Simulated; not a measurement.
Geometry relaxation of GeH4

System: GeH4.
Method: RKS PBE0-D4/def2-TZVP.

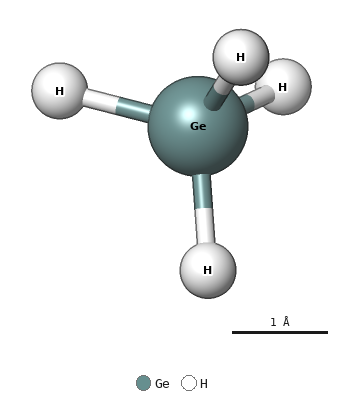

Fig. 1: The starting structure (ball-and-stick view, seen at a tilt). Sticks mark near contacts. Bond lengths as drawn: Ge–H 1.53 Å.

The input
```yaml
crystal:
  periodic: [false, false, false]
  atoms:
    - {symbol: Ge, position_ang: [-0.213061, 0.167610, 1.923287]}
    - {symbol: H, position_ang: [-0.262956, 1.560226, 1.281548]}
    - {symbol: H, position_ang: [-0.386473, 0.299691, 3.442676]}
    - {symbol: H, position_ang: [1.139949, -0.488874, 1.619770]}
    - {symbol: H, position_ang: [-1.343360, -0.700079, 1.354695]}
basis:
  gaussian: {orbitals: def2-TZVP}
hamiltonian: {xc: pbe0, dispersion: d4}
relax: {f_tol: 0.005, max_steps: 200}
```

Launch command:
```bash
dft run in.yaml --threads 4 --pin off --events-out ev --progress --plain --max-ram 9574MiB
```

The program's output
```
Functional definition: PBE0
  name "PBE0"
  cite "Adamo & Barone, J. Chem. Phys. 110, 6158 (1999) doi:10.1063/1.478522"
  cite "Perdew, Burke & Ernzerhof, Phys. Rev. Lett. 77, 3865 (1996) doi:10.1103/PhysRevLett.77.3865"
  parent pbe
  parameter a = 0.25
  parameter kappa = 0.804
  parameter beta = 0.06672455060314922
  exchange = (1 - a)*pbe_x(kappa = kappa, mu = beta*pi^2/3) + a*exact_x
  correlation = pbe_c(beta = beta)
577 factors; their error is unknown
mean field evaluation 1: about -56575.1726 eV, gradient 1.6e1 eV
mean field evaluation 2: about -56575.3077 eV, gradient 1.4e1 eV
mean field evaluation 4: about -56575.4190 eV, gradient 3.0e-1 eV
mean field evaluation 8: about -56575.6935 eV, gradient 1.7e-4 eV
mean field -56575.69352308 eV, -2079.1183885908 hartree, gradient 2.1e-5 eV, S^2 0.000000; 0 other end points of the search recorded, 0 dependent functions left out
the calculation of the forces begins
reference -56575.69354672 eV, -2079.1183894595 hartree; 18, 18 occupied and 54, 54 virtual orbitals, 577 factors
relax step   1: F+E_penalty+E_count = -56575.72877844 eV  Δ(F+E_penalty+E_count) = +0.000e0 eV  max|allowed force component| = 2.138e-2 eV/Å  Δτ_max = 0.0000 Å  (19 SCF iters, accepted)
these checks for a lower state are left out or cut short: starts, cluster_reference, orbital_swaps, neighbouring_geometries, increment
577 factors; their error is unknown
mean field -56575.69353508 eV, -2079.1183890317 hartree, gradient 3.4e-5 eV, S^2 0.000000; 0 other end points of the search recorded, 0 dependent functions left out
the calculation of the forces begins
reference -56575.69355872 eV, -2079.1183899005 hartree; 18, 18 occupied and 54, 54 virtual orbitals, 577 factors
relax step   2: F+E_penalty+E_count = -56575.72879044 eV  Δ(F+E_penalty+E_count) = -1.200e-5 eV  max|allowed force component| = 3.294e-3 eV/Å  Δτ_max = 0.0013 Å  (16 SCF iters, accepted)
577 factors; their error is unknown
mean field evaluation 16: about -56575.4200 eV, gradient 1.0e-1 eV
mean field -56575.69353508 eV, -2079.1183890317 hartree, gradient 3.4e-5 eV, S^2 0.000000; 1 other end points of the search recorded, 0 dependent functions left out
the calculation of the forces begins
reference -56575.69355872 eV, -2079.1183899005 hartree; 18, 18 occupied and 54, 54 virtual orbitals, 577 factors
Total energy: -56575.72881408 eV, -2079.1196855111 hartree
Atom 0 at    -0.213198     0.167737     1.924585 Å, force    -0.000170     0.000047     0.001235 eV/Å
Atom 1 at    -0.262857     1.559584     1.280872 Å, force    -0.000146     0.001365     0.000567 eV/Å
Atom 2 at    -0.386571     0.299758     3.443548 Å, force     0.000379    -0.000270    -0.003294 eV/Å
Atom 3 at     1.139483    -0.488715     1.618971 Å, force     0.001108    -0.000457     0.000863 eV/Å
Atom 4 at    -1.342758    -0.699790     1.354000 Å, force    -0.001170    -0.000685     0.000629 eV/Å
Dipole moment:    -0.000014     0.000018     0.000149 e Å
```

Trajectory as extended XYZ (Å, eV, eV/Å), 2 frames, from step=1 to step=2
```
5
Properties=species:S:1:pos:R:3:forces:R:3 step=1 energy=-56575.72878
Ge   -0.2131    0.1676    1.9233   -0.0025   0.0017   0.0214
H    -0.2630    1.5602    1.2815    0.0004   0.0005  -0.0045
H    -0.3865    0.2997    3.4427    0.0009  -0.0008  -0.0083
H     1.1399   -0.4889    1.6198    0.0011  -0.0008  -0.0042
H    -1.3434   -0.7001    1.3547    0.0000  -0.0007  -0.0043
5
Properties=species:S:1:pos:R:3:forces:R:3 step=2 energy=-56575.72879
Ge   -0.2132    0.1677    1.9246   -0.0002   0.0000   0.0012
H    -0.2629    1.5596    1.2809   -0.0001   0.0014   0.0006
H    -0.3866    0.2998    3.4435    0.0004  -0.0003  -0.0033
H     1.1395   -0.4887    1.6190    0.0011  -0.0005   0.0009
H    -1.3428   -0.6998    1.3540   -0.0012  -0.0007   0.0006
```

Summary

```tsv
quantity	value
outcome	converged
total energy	−56575.7288 eV
mean-field energy	−56575.6936 eV
dispersion energy	−0.0353 eV
SCF solution under orbital rotations	stable
largest force (length of the vector) at the end	0.003 eV/Å
dipole moment	0.00 D
hardware	4 threads of Intel Xeon, 15 GiB of memory available, shared host
wall time	0.85 s (CPU time 2.5 s)
peak memory	0.45 GiB
```
